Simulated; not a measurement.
## Run report: CH3FTe, molecular dynamics

- system: CH3FTe, SMILES FC[TeH]
- method: RKS r2SCAN-d3bjatm/def2-SVP

The geometry comes from this level: PBE0-D4/def2-TZVP. Figures and captions count atoms from 1; the log counts them from 0 in places.

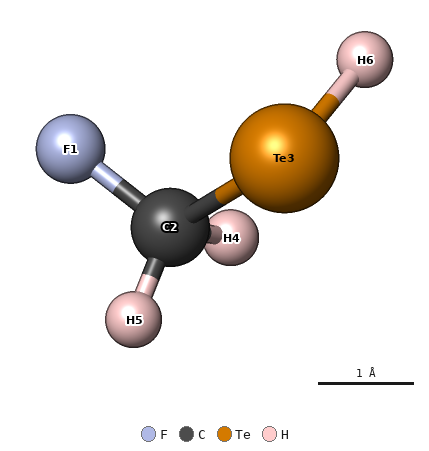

Fig. 1: The input geometry (ball-and-stick view, seen at a tilt; atoms are numbered from 1 in the order of the input). Bond lengths as drawn: C–F 1.37 Å, C–H 1.09 Å, C–Te 2.14 Å and H–Te 1.66 Å.

### Input
```yaml
crystal:
  periodic: [false, false, false]
  atoms:
    - {symbol: F, position_ang: [0.174119, -0.084053, -1.614598]}
    - {symbol: C, position_ang: [-0.005660, -0.517941, -0.328536]}
    - {symbol: Te, position_ang: [-0.921561, 0.953865, 0.934156]}
    - {symbol: H, position_ang: [0.960688, -0.784649, 0.098055]}
    - {symbol: H, position_ang: [-0.674042, -1.380394, -0.331329]}
    - {symbol: H, position_ang: [0.508556, 1.749173, 1.196151]}
basis:
  gaussian: {orbitals: def2-SVP}
hamiltonian: {xc: {name: r2SCAN}, dispersion: d3bjatm}
md: {timestep: 0.5 fs, n_steps: 20, ensemble: nvt_langevin, temperature: 300, initial_velocities: maxwell_boltzmann, friction: 0.01, seed: 133}
```

Run as:
```bash
dft run in.yaml --threads 2 --pin off --events-out ev --progress --plain --max-ram 4352MiB
```

### Output
```
Functional definition: r2SCAN
  name "r2SCAN"
  cite "Furness, Kaplan, Ning, Perdew & Sun, J. Phys. Chem. Lett. 11, 8208 (2020) doi:10.1021/acs.jpclett.0c02405"
  cite "Furness, Kaplan, Ning, Perdew & Sun, J. Phys. Chem. Lett. 11, 9248 (2020) doi:10.1021/acs.jpclett.0c03077"
  parent r2scan
  parameter k0 = 0.174
  parameter k1 = 0.065
  parameter a1 = 4.9479
  exchange = r2scan_x(k0 = k0, k1 = k1, a1 = a1)
  correlation = r2scan_c
800 factors; their error is unknown
mean field evaluation 1: about -11090.8483 eV, gradient 3.1e1 eV
mean field evaluation 2: about -11087.3353 eV, gradient 4.6e1 eV
mean field evaluation 4: about -11093.1563 eV, gradient 1.1e0 eV
mean field evaluation 8: about -11093.1605 eV, gradient 2.7e-2 eV
mean field evaluation 16: about -11093.1349 eV, gradient 8.6e-6 eV
mean field -11093.13485854 eV, -407.6651868546 hartree, gradient 8.6e-6 eV, S^2 0.000000; 0 other end points of the search recorded, 0 dependent functions left out
the calculation of the forces begins
reference -11093.13486575 eV, -407.6651871195 hartree; 21, 21 occupied and 48, 48 virtual orbitals, 800 factors
md step     0: t =     0.00 fs  T =   250.0 K  F+E_penalty+E_count = -11093.16048783 eV  E_kin = 0.193890 eV  (26 SCF iters)
these checks for a lower state are left out or cut short: starts, cluster_reference, orbital_swaps, neighbouring_geometries, increment
800 factors; their error is unknown
mean field -11093.12792464 eV, -407.6649320383 hartree, gradient 2.0e-5 eV, S^2 0.000000; 0 other end points of the search recorded, 0 dependent functions left out
[... from here on the field's lines of each further geometry are left out, up to the last ...]
md step     1: t =     0.50 fs  T =   252.3 K  F+E_penalty+E_count = -11093.15355539 eV  E_kin = 0.195639 eV  (30 SCF iters)
md step     2: t =     1.00 fs  T =   179.7 K  F+E_penalty+E_count = -11093.13277833 eV  E_kin = 0.139334 eV  (30 SCF iters)
md step     3: t =     1.50 fs  T =   164.9 K  F+E_penalty+E_count = -11093.10651722 eV  E_kin = 0.127895 eV  (30 SCF iters)
md step     4: t =     2.00 fs  T =   133.2 K  F+E_penalty+E_count = -11093.08114027 eV  E_kin = 0.103300 eV  (30 SCF iters)
md step     5: t =     2.50 fs  T =   134.8 K  F+E_penalty+E_count = -11093.06082349 eV  E_kin = 0.104571 eV  (30 SCF iters)
md step     6: t =     3.00 fs  T =   117.5 K  F+E_penalty+E_count = -11093.04817312 eV  E_kin = 0.091110 eV  (30 SCF iters)
md step     7: t =     3.50 fs  T =   110.4 K  F+E_penalty+E_count = -11093.04734173 eV  E_kin = 0.085608 eV  (30 SCF iters)
md step     8: t =     4.00 fs  T =   141.8 K  F+E_penalty+E_count = -11093.05695988 eV  E_kin = 0.110011 eV  (30 SCF iters)
md step     9: t =     4.50 fs  T =   155.8 K  F+E_penalty+E_count = -11093.07246669 eV  E_kin = 0.120818 eV  (30 SCF iters)
md step    10: t =     5.00 fs  T =   185.6 K  F+E_penalty+E_count = -11093.08817342 eV  E_kin = 0.143926 eV  (30 SCF iters)
md step    11: t =     5.50 fs  T =   187.0 K  F+E_penalty+E_count = -11093.09875003 eV  E_kin = 0.145038 eV  (30 SCF iters)
md step    12: t =     6.00 fs  T =   185.9 K  F+E_penalty+E_count = -11093.10058598 eV  E_kin = 0.144145 eV  (30 SCF iters)
md step    13: t =     6.50 fs  T =   166.2 K  F+E_penalty+E_count = -11093.09299369 eV  E_kin = 0.128926 eV  (30 SCF iters)
md step    14: t =     7.00 fs  T =   144.9 K  F+E_penalty+E_count = -11093.07813175 eV  E_kin = 0.112381 eV  (30 SCF iters)
md step    15: t =     7.50 fs  T =   127.6 K  F+E_penalty+E_count = -11093.06107423 eV  E_kin = 0.098981 eV  (30 SCF iters)
md step    16: t =     8.00 fs  T =   100.3 K  F+E_penalty+E_count = -11093.04923135 eV  E_kin = 0.077810 eV  (30 SCF iters)
md step    17: t =     8.50 fs  T =   102.9 K  F+E_penalty+E_count = -11093.04947741 eV  E_kin = 0.079778 eV  (26 SCF iters)
md step    18: t =     9.00 fs  T =   130.0 K  F+E_penalty+E_count = -11093.06385696 eV  E_kin = 0.100829 eV  (31 SCF iters)
md step    19: t =     9.50 fs  T =   163.4 K  F+E_penalty+E_count = -11093.08553986 eV  E_kin = 0.126728 eV  (29 SCF iters)
the calculation of the forces begins
reference -11093.07728349 eV, -407.6630710105 hartree; 21, 21 occupied and 48, 48 virtual orbitals, 800 factors
800 factors; their error is unknown
mean field evaluation 192: about -11093.0773 eV, gradient 7.6e-5 eV
mean field -11093.07727629 eV, -407.6630707457 hartree, gradient 1.9e-5 eV, S^2 0.000000; 1 other end points of the search recorded, 0 dependent functions left out
the calculation of the forces begins
reference -11093.07728349 eV, -407.6630710105 hartree; 21, 21 occupied and 48, 48 virtual orbitals, 800 factors
md step    20: t =    10.00 fs  T =   190.9 K  F+E_penalty+E_count = -11093.10291227 eV  E_kin = 0.148085 eV  (26 SCF iters)
```

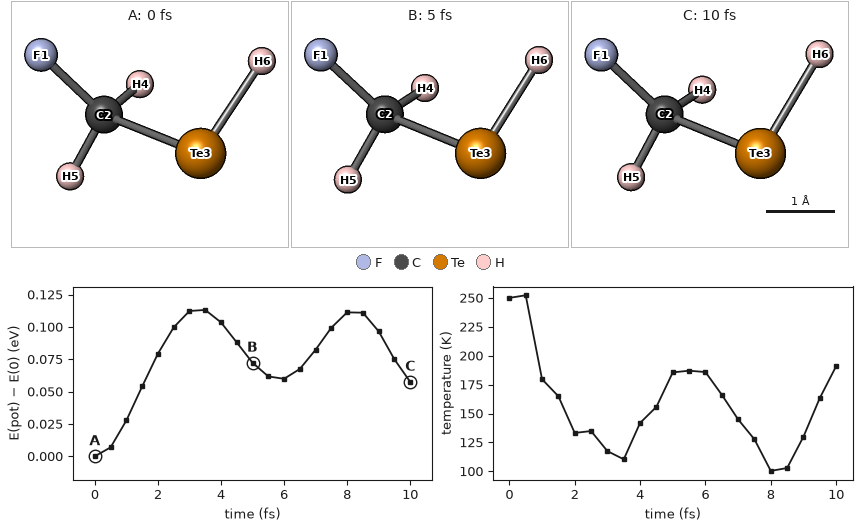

Fig. 2: Frames of the molecular dynamics (ball-and-stick, seen at a tilt) above the curves, on which the letters mark them. The trajectory kept here has 21 frames over 10 fs. The temperature starts at 250 K, ranges from 100 to 252 K and averages 153 K over the second half. The potential energy ends 0.058 eV above its first value. After an unweighted best fit of the last frame on the first, the root-mean-square displacement is 0.06 Å.

```
Total energy: -11093.10291948 eV, -407.6640131157 hartree
Atom 0 at     0.215099    -0.060233    -1.599200 Å, force     0.342424    -0.137580     0.328248 eV/Å
Atom 1 at    -0.003952    -0.509828    -0.319941 Å, force    -0.013061     0.340511    -0.447092 eV/Å
Atom 2 at    -0.926880     0.952463     0.929282 Å, force     0.434820     0.918878     0.495659 eV/Å
Atom 3 at     0.901129    -0.860237     0.190929 Å, force     0.274736     0.003417    -0.300696 eV/Å
Atom 4 at    -0.747250    -1.293283    -0.357881 Å, force    -0.373907    -0.714174     0.017095 eV/Å
Atom 5 at     0.537382     1.825820     1.154554 Å, force    -0.665010    -0.411051    -0.093215 eV/Å
Dipole moment:     0.050191    -0.205888     0.211074 e Å
```

### Trajectory as extended XYZ (Å, eV, eV/Å), 21 frames, from step=0 to step=20
```
6
Properties=species:S:1:pos:R:3:forces:R:3 step=0 time_fs=0.0 energy=-11093.16049 temperature=250.0
F     0.1741   -0.0841   -1.6146    0.0132   0.0188  -0.0231
C    -0.0057   -0.5179   -0.3285    0.1077   0.1381  -0.5196
Te   -0.9216    0.9539    0.9342   -0.3536   0.2084   0.2726
H     0.9607   -0.7846    0.0981    0.3122  -0.1252   0.1985
H    -0.6740   -1.3804   -0.3313   -0.2235  -0.2987   0.0718
H     0.5086    1.7492    1.1962    0.1440   0.0587  -0.0003
6
Properties=species:S:1:pos:R:3:forces:R:3 step=1 time_fs=0.5 energy=-11093.15356 temperature=252.3
F     0.1760   -0.0824   -1.6144    0.0585  -0.0126   0.0722
C    -0.0039   -0.5167   -0.3268   -0.6797  -0.2798  -0.7062
Te   -0.9218    0.9536    0.9339   -0.4841   0.1614   0.2578
H     0.9483   -0.7854    0.1068    0.6250  -0.2157   0.2691
H    -0.6917   -1.3900   -0.3338    0.2159   0.2207   0.0843
H     0.5003    1.7477    1.1944    0.2644   0.1259   0.0228
6
Properties=species:S:1:pos:R:3:forces:R:3 step=2 time_fs=1.0 energy=-11093.13278 temperature=179.7
F     0.1776   -0.0809   -1.6144    0.1017  -0.0411   0.1608
C    -0.0027   -0.5154   -0.3253   -1.3069  -0.6109  -0.8621
Te   -0.9221    0.9535    0.9335   -0.6076   0.1209   0.2451
H     0.9380   -0.7862    0.1162    0.8534  -0.2897   0.3097
H    -0.7089   -1.3980   -0.3368    0.5836   0.6324   0.1023
H     0.4929    1.7463    1.1929    0.3758   0.1883   0.0443
6
Properties=species:S:1:pos:R:3:forces:R:3 step=3 time_fs=1.5 energy=-11093.10652 temperature=164.9
F     0.1791   -0.0795   -1.6143    0.1412  -0.0633   0.2384
C    -0.0020   -0.5140   -0.3240   -1.7424  -0.8736  -0.9748
Te   -0.9223    0.9533    0.9331   -0.7208   0.0891   0.2363
H     0.9306   -0.7871    0.1258    0.9713  -0.3369   0.3096
H    -0.7245   -1.4039   -0.3405    0.8754   0.9398   0.1266
H     0.4867    1.7449    1.1909    0.4753   0.2449   0.0640
6
Properties=species:S:1:pos:R:3:forces:R:3 step=4 time_fs=2.0 energy=-11093.08114 temperature=133.2
F     0.1806   -0.0781   -1.6140    0.1794  -0.0801   0.3028
C    -0.0017   -0.5126   -0.3229   -2.0021  -1.0810  -1.0327
Te   -0.9223    0.9531    0.9327   -0.8209   0.0663   0.2314
H     0.9255   -0.7886    0.1362    0.9832  -0.3553   0.2634
H    -0.7386   -1.4071   -0.3448    1.0999   1.1562   0.1544
H     0.4812    1.7447    1.1874    0.5605   0.2939   0.0807
6
Properties=species:S:1:pos:R:3:forces:R:3 step=5 time_fs=2.5 energy=-11093.06082 temperature=134.8
F     0.1823   -0.0769   -1.6137    0.2171  -0.0934   0.3573
C    -0.0018   -0.5114   -0.3221   -2.1116  -1.2364  -1.0413
Te   -0.9224    0.9529    0.9323   -0.8989   0.0576   0.2320
H     0.9221   -0.7910    0.1473    0.9088  -0.3482   0.1757
H    -0.7512   -1.4074   -0.3497    1.2626   1.2919   0.1844
H     0.4766    1.7466    1.1832    0.6220   0.3285   0.0919
6
Properties=species:S:1:pos:R:3:forces:R:3 step=6 time_fs=3.0 energy=-11093.04817 temperature=117.5
F     0.1840   -0.0756   -1.6136    0.2503  -0.1070   0.4126
C    -0.0022   -0.5103   -0.3214   -2.0909  -1.3365  -1.0168
Te   -0.9224    0.9527    0.9320   -0.9461   0.0684   0.2394
H     0.9204   -0.7936    0.1589    0.7667  -0.3209   0.0556
H    -0.7620   -1.4043   -0.3543    1.3682   1.3515   0.2125
H     0.4729    1.7503    1.1797    0.6518   0.3445   0.0966
6
Properties=species:S:1:pos:R:3:forces:R:3 step=7 time_fs=3.5 energy=-11093.04734 temperature=110.4
F     0.1858   -0.0744   -1.6135    0.2777  -0.1189   0.4634
C    -0.0031   -0.5097   -0.3206   -1.9346  -1.3683  -0.9618
Te   -0.9225    0.9525    0.9317   -0.9477   0.1020   0.2539
H     0.9205   -0.7967    0.1700    0.5687  -0.2740  -0.0879
H    -0.7694   -1.3977   -0.3592    1.3982   1.3244   0.2391
H     0.4715    1.7553    1.1764    0.6376   0.3347   0.0933
6
Properties=species:S:1:pos:R:3:forces:R:3 step=8 time_fs=4.0 energy=-11093.05696 temperature=141.8
F     0.1876   -0.0731   -1.6135    0.3051  -0.1291   0.5085
C    -0.0041   -0.5095   -0.3202   -1.6651  -1.3327  -0.8759
Te   -0.9226    0.9523    0.9313   -0.9056   0.1542   0.2730
H     0.9218   -0.8014    0.1811    0.3343  -0.2066  -0.2514
H    -0.7730   -1.3878   -0.3644    1.3472   1.2116   0.2619
H     0.4724    1.7607    1.1730    0.5842   0.3025   0.0838
6
Properties=species:S:1:pos:R:3:forces:R:3 step=9 time_fs=4.5 energy=-11093.07247 temperature=155.8
F     0.1895   -0.0715   -1.6134    0.3302  -0.1421   0.5478
C    -0.0050   -0.5097   -0.3199   -1.2986  -1.2210  -0.7547
Te   -0.9227    0.9522    0.9310   -0.8384   0.2152   0.2936
H     0.9240   -0.8075    0.1924    0.0819  -0.1236  -0.4273
H    -0.7731   -1.3747   -0.3681    1.2146   1.0131   0.2693
H     0.4744    1.7669    1.1694    0.5104   0.2584   0.0713
6
Properties=species:S:1:pos:R:3:forces:R:3 step=10 time_fs=5.0 energy=-11093.08817 temperature=185.6
F     0.1914   -0.0699   -1.6130    0.3506  -0.1563   0.5804
C    -0.0060   -0.5100   -0.3194   -0.8484  -1.0303  -0.6144
Te   -0.9229    0.9522    0.9308   -0.7529   0.2844   0.3162
H     0.9269   -0.8142    0.2031   -0.1704  -0.0332  -0.6009
H    -0.7701   -1.3590   -0.3702    0.9994   0.7293   0.2614
H     0.4772    1.7733    1.1662    0.4217   0.2061   0.0572
6
Properties=species:S:1:pos:R:3:forces:R:3 step=11 time_fs=5.5 energy=-11093.09875 temperature=187.0
F     0.1935   -0.0685   -1.6124    0.3666  -0.1673   0.6048
C    -0.0070   -0.5102   -0.3188   -0.3499  -0.7650  -0.4766
Te   -0.9232    0.9522    0.9307   -0.6335   0.3708   0.3428
H     0.9297   -0.8210    0.2128   -0.3948   0.0527  -0.7542
H    -0.7651   -1.3417   -0.3713    0.7091   0.3719   0.2435
H     0.4825    1.7795    1.1636    0.3025   0.1369   0.0396
6
Properties=species:S:1:pos:R:3:forces:R:3 step=12 time_fs=6.0 energy=-11093.10059 temperature=185.9
F     0.1957   -0.0672   -1.6117    0.3778  -0.1749   0.6155
C    -0.0078   -0.5105   -0.3185    0.1531  -0.4407  -0.3473
Te   -0.9235    0.9522    0.9306   -0.4859   0.4690   0.3711
H     0.9320   -0.8272    0.2204   -0.5721   0.1241  -0.8742
H    -0.7592   -1.3243   -0.3718    0.3689  -0.0308   0.2163
H     0.4894    1.7867    1.1610    0.1582   0.0532   0.0186
6
Properties=species:S:1:pos:R:3:forces:R:3 step=13 time_fs=6.5 energy=-11093.09299 temperature=166.2
F     0.1980   -0.0660   -1.6109    0.3851  -0.1779   0.6129
C    -0.0086   -0.5108   -0.3185    0.6519  -0.0704  -0.2327
Te   -0.9239    0.9523    0.9305   -0.3318   0.5672   0.3981
H     0.9333   -0.8327    0.2257   -0.6974   0.1807  -0.9585
H    -0.7522   -1.3079   -0.3718   -0.0163  -0.4653   0.1833
H     0.4969    1.7942    1.1585    0.0085  -0.0344  -0.0029
6
Properties=species:S:1:pos:R:3:forces:R:3 step=14 time_fs=7.0 energy=-11093.07813 temperature=144.9
F     0.2003   -0.0650   -1.6100    0.3862  -0.1807   0.6035
C    -0.0093   -0.5112   -0.3186    1.1096   0.3240  -0.1472
Te   -0.9244    0.9523    0.9304   -0.1760   0.6603   0.4228
H     0.9330   -0.8377    0.2286   -0.7585   0.2193  -0.9990
H    -0.7446   -1.2940   -0.3713   -0.4198  -0.9005   0.1442
H     0.5052    1.8010    1.1569   -0.1416  -0.1224  -0.0244
6
Properties=species:S:1:pos:R:3:forces:R:3 step=15 time_fs=7.5 energy=-11093.06107 temperature=127.6
F     0.2028   -0.0639   -1.6087    0.3807  -0.1842   0.5904
C    -0.0097   -0.5118   -0.3185    1.4579   0.6842  -0.1076
Te   -0.9249    0.9523    0.9303   -0.0229   0.7465   0.4460
H     0.9312   -0.8419    0.2283   -0.7542   0.2348  -0.9898
H    -0.7386   -1.2830   -0.3704   -0.7749  -1.2744   0.1055
H     0.5137    1.8076    1.1552   -0.2865  -0.2069  -0.0445
6
Properties=species:S:1:pos:R:3:forces:R:3 step=16 time_fs=8.0 energy=-11093.04923 temperature=100.3
F     0.2054   -0.0628   -1.6074    0.3741  -0.1821   0.5669
C    -0.0096   -0.5119   -0.3184    1.6272   0.9398  -0.1140
Te   -0.9253    0.9523    0.9301    0.1130   0.8176   0.4649
H     0.9278   -0.8458    0.2250   -0.6762   0.2298  -0.9309
H    -0.7342   -1.2756   -0.3693   -1.0268  -1.5276   0.0734
H     0.5217    1.8131    1.1534   -0.4114  -0.2775  -0.0604
6
Properties=species:S:1:pos:R:3:forces:R:3 step=17 time_fs=8.5 energy=-11093.04948 temperature=102.9
F     0.2079   -0.0618   -1.6058    0.3697  -0.1748   0.5281
C    -0.0088   -0.5116   -0.3186    1.5556   1.0300  -0.1568
Te   -0.9257    0.9523    0.9299    0.2205   0.8665   0.4782
H     0.9226   -0.8497    0.2193   -0.5248   0.2059  -0.8284
H    -0.7326   -1.2728   -0.3679   -1.1160  -1.5985   0.0506
H     0.5277    1.8174    1.1521   -0.5051  -0.3291  -0.0716
6
Properties=species:S:1:pos:R:3:forces:R:3 step=18 time_fs=9.0 energy=-11093.06386 temperature=130.0
F     0.2104   -0.0610   -1.6039    0.3645  -0.1640   0.4690
C    -0.0073   -0.5111   -0.3191    1.2186   0.9298  -0.2282
Te   -0.9261    0.9523    0.9296    0.3049   0.8971   0.4876
H     0.9162   -0.8533    0.2113   -0.3069   0.1587  -0.6841
H    -0.7345   -1.2752   -0.3654   -1.0075  -1.4551   0.0362
H     0.5318    1.8213    1.1521   -0.5736  -0.3665  -0.0806
6
Properties=species:S:1:pos:R:3:forces:R:3 step=19 time_fs=9.5 energy=-11093.08554 temperature=163.4
F     0.2128   -0.0605   -1.6016    0.3549  -0.1511   0.4002
C    -0.0057   -0.5105   -0.3195    0.6567   0.6760  -0.3333
Te   -0.9264    0.9524    0.9294    0.3734   0.9132   0.4936
H     0.9086   -0.8565    0.2015   -0.0274   0.0863  -0.4998
H    -0.7398   -1.2825   -0.3620   -0.7331  -1.1317   0.0273
H     0.5349    1.8241    1.1533   -0.6245  -0.3928  -0.0879
6
Properties=species:S:1:pos:R:3:forces:R:3 step=20 time_fs=10.0 energy=-11093.10291 temperature=190.9
F     0.2151   -0.0602   -1.5992    0.3424  -0.1376   0.3282
C    -0.0040   -0.5098   -0.3199   -0.0131   0.3405  -0.4471
Te   -0.9269    0.9525    0.9293    0.4348   0.9189   0.4957
H     0.9011   -0.8602    0.1909    0.2747   0.0034  -0.3007
H    -0.7472   -1.2933   -0.3579   -0.3739  -0.7142   0.0171
H     0.5374    1.8258    1.1546   -0.6650  -0.4111  -0.0932
```

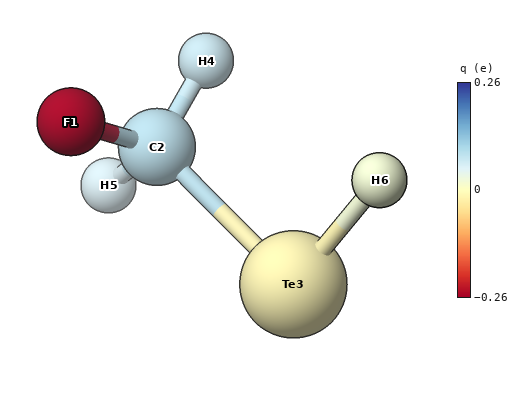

Fig. 3: Mulliken charges, as the colour of each atom (ball-and-stick view, seen at a tilt; atoms are numbered from 1 in the order of the input). By element: F −0.25, C +0.10, Te −0.01 and H +0.02 to +0.08 e.

### Key numbers

```csv
quantity,value
outcome,finished
mean temperature over the second half,153 K
trajectory,"20 steps, 10 fs"
ensemble,nvt_langevin
temperature in the input,300 K
time step,0.5 fs
potential energy (last step),−11093.1029 eV
mean-field energy (last step),−11093.0773 eV
dispersion energy (last step),−0.0256 eV
SCF solution under orbital rotations (last step),stable
largest force (length of the vector) (last step),1.131 eV/Å
dipole moment (last step),1.44 D
hardware,"2 threads of Intel Xeon, 15 GiB of memory available, shared host"
wall time,22 s (CPU time 41 s)
peak memory,0.16 GiB
```

### Remarks

So short a trajectory is not equilibrated. The logged temperature at the start can lie below the typed one, since it is counted over all degrees of freedom. The temperature stays far from the 300 K of the thermostat over the second half: the run isn't equilibrated.
